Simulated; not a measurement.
# Formation energy of V_Li in LiLaO₂

A Li vacancy (V_Li) in LiLaO₂ (P2₁/c), in a supercell of 64 atoms. The energies are r²SCAN results of an electronic-structure code, at geometries from PBEsol. Formation energies are given with chemical potentials of the pure elements. For Li this is the Li-rich limit, where the defect costs the most; other conditions shift all charge states alike. Each straight piece belongs to one charge state, whose charge is the slope; dots mark the transition levels.

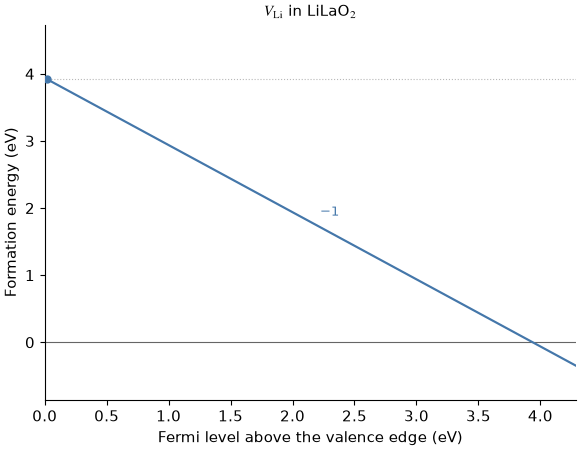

As the Fermi level rises through the gap, the lowest state goes 0 → −1. The transition level is ε(0/−1) = 0.02 eV above the valence edge. ε(0/−1) lies so close to a band edge that a cell of 64 atoms can't tell it from a shallow level. The formation energy is negative above about 3.9 eV; the crystal would take up the defect until the Fermi level leaves that range.

| charge state | formation energy at the valence edge (eV) | at the conduction edge (eV) |
| --- | --- | --- |
| 0 | 3.92 | 3.92 |
| −1 | 3.94 | −0.35 |

Charge states from +1 to −1 were run. In charge state +1 carriers would sit in a band of the host, so it is left out. The corrections for finite cell size reach 0.18 eV. The gap is 4.29 eV in r²SCAN, as a rule still less than the measured one. The host's structure is taken as given; whether LiLaO₂ has it at room conditions isn't tested.

Unless a measurement is named, the values are calculated.

Wall times in the study that this comes from, which may hold more runs than are used here, all on 4 threads of Arm Neoverse V1, shared host:

| run | level | formula | atoms | charge | k-mesh | cutoff | wall time |
| --- | --- | --- | --- | --- | --- | --- | --- |
| SCF | r2SCAN | Li15La16O32 | 63 | -1 | 1×1×1 | 500 eV | 35 s |
| SCF | r2SCAN, spin-polarised | Li15La16O32 | 63 | 0 | 1×1×1 | 500 eV | 2.3 min |
| SCF | r2SCAN | Li15La16O32 | 63 | +1 | 1×1×1 | 500 eV | 52 s |
| SCF | r2SCAN, spin-polarised | Li15La16O32 | 63 | +1 | 1×1×1 | 500 eV | 2.1 min |
| SCF | r2SCAN | LiLaO2 | 64 | 0 | 1×1×1 | 500 eV | 26 s |
| SCF and bands | r2SCAN | LiLaO2 | 16 | 0 | 5×5×5 | 500 eV | 2 min |
| place-levels (post-processing) | r2SCAN | Li15La16O32 | 63 | 0 | – | – | 0.3 s |

Each time is that of one step. Some steps read the files of earlier runs, which need not all be listed here.
